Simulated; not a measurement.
# Single-point calculation of CH₃BOSi

The run: single-point calculation of CH₃BOSi. Method and program: RKS PBE0-D4/def2-TZVPP.

The geometry comes from this level: PBE0-D4/def2-TZVP.

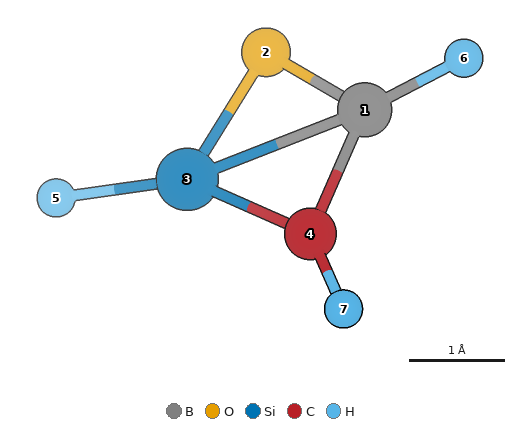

Figure 1. The structure (ball-and-stick view, seen at a tilt; atoms are numbered from 1 in the order of the input).

## Input
```yaml
crystal:
  periodic: [false, false, false]
  atoms:
    - {symbol: B, position_ang: [-0.265614, 0.313514, 0.104010]}
    - {symbol: O, position_ang: [0.671869, 0.710309, 1.154997]}
    - {symbol: Si, position_ang: [1.584238, -0.491816, 0.496141]}
    - {symbol: C, position_ang: [0.397221, -0.835343, -0.667193]}
    - {symbol: H, position_ang: [2.919857, -0.798696, 1.071299]}
    - {symbol: H, position_ang: [-1.311490, 0.875497, -0.003830]}
    - {symbol: H, position_ang: [0.135567, -1.457675, -1.502319]}
basis:
  gaussian: {orbitals: def2-TZVPP}
hamiltonian: {xc: pbe0, dispersion: d4}
output: {orbitals: {seedname: orbitals}}
```

Machine: 2 threads of Arm Neoverse V1, 23 GiB of memory available, shared host.

Launched with:
```bash
dft run in.yaml --threads 2 --pin off --events-out ev --progress --plain --max-ram 4352MiB
```

## What the program printed
```
Functional definition: PBE0
  name "PBE0"
  cite "Adamo & Barone, J. Chem. Phys. 110, 6158 (1999) doi:10.1063/1.478522"
  cite "Perdew, Burke & Ernzerhof, Phys. Rev. Lett. 77, 3865 (1996) doi:10.1103/PhysRevLett.77.3865"
  parent pbe
  parameter a = 0.25
  parameter kappa = 0.804
  parameter beta = 0.06672455060314922
  exchange = (1 - a)*pbe_x(kappa = kappa, mu = beta*pi^2/3) + a*exact_x
  correlation = pbe_c(beta = beta)
968 factors; their error is unknown
mean field evaluation 1: about -11669.6326 eV, gradient 7.0e1 eV
mean field evaluation 2: about -11635.2154 eV, gradient 1.2e2 eV
mean field evaluation 4: about -11680.1826 eV, gradient 1.0e1 eV
mean field evaluation 8: about -11680.4123 eV, gradient 1.4e-1 eV
mean field evaluation 16: about -11680.4333 eV, gradient 1.2e-4 eV
mean field -11680.43333247 eV, -429.2480076862 hartree, gradient 2.0e-5 eV, S^2 0.000000; 0 other end points of the search recorded, 0 dependent functions left out
reference -11680.43336227 eV, -429.2480087813 hartree; 18, 18 occupied and 159, 159 virtual orbitals, 968 factors
Total energy: -11680.54599910 eV, -429.2521481084 hartree
```

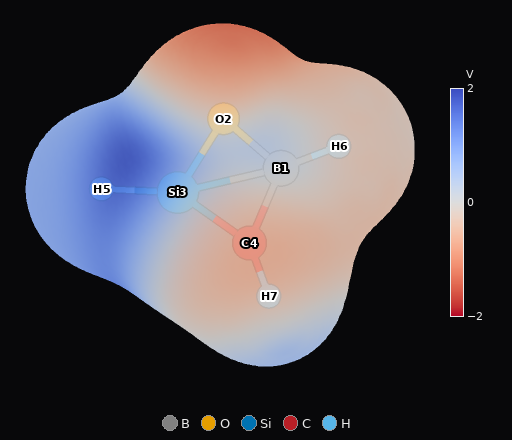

Figure 2. The molecular electrostatic potential painted on the density surface at 0.001 e/bohr³, seen at a tilt; red is negative and blue positive.

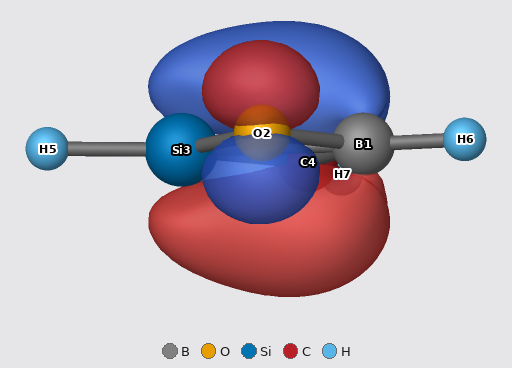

Figure 3. The HOMO at ±0.15 Å⁻³ᐟ² (red and blue are the two phases), seen from the side. Its energy is −6.65 eV.

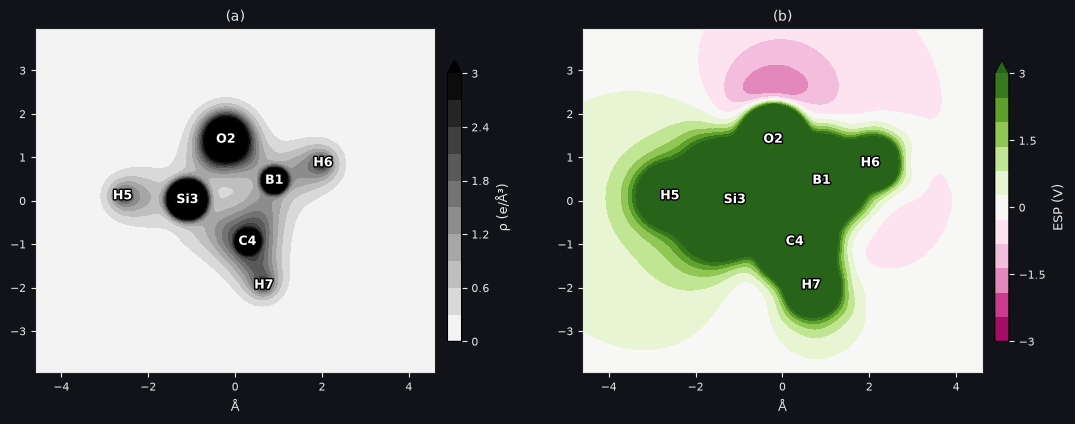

Figure 4. (a) total electron density; (b) electrostatic potential on the molecular plane. Atoms in the plane: B, O, Si, C and H. B–O (1.46 Å): ρ is about 1.7 e/Å³ halfway. C–B (1.53 Å): ρ at the midpoint is about 1.5 e/Å³. Si–O (1.65 Å): ρ is about 1.2 e/Å³ halfway. C–Si (1.70 Å): ρ at the midpoint is about 1.1 e/Å³. Si–B (2.06 Å): ρ is about 0.58 e/Å³ halfway.

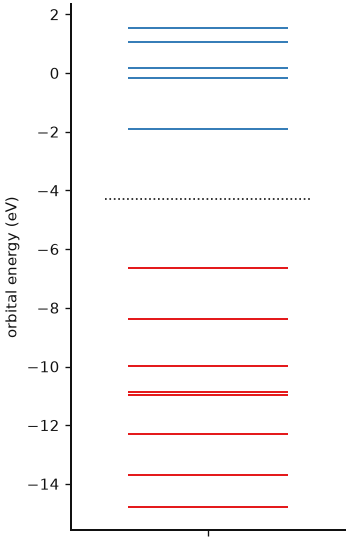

Figure 5. Orbital energies near the frontier; the dotted line parts filled from empty levels, and levels within 0.02 eV of each other stand side by side. Highest filled −6.65 eV, lowest empty −1.90 eV, 4.75 eV apart.

## Summary

- outcome: converged
- total energy: −11680.5460 eV
- mean-field energy: −11680.4334 eV
- dispersion energy: −0.1126 eV
- SCF solution under orbital rotations: stable
- HOMO: −6.65 eV
- LUMO: −1.90 eV
- wall time: 3.3 s (CPU time 5.8 s)
- peak memory: 0.34 GiB
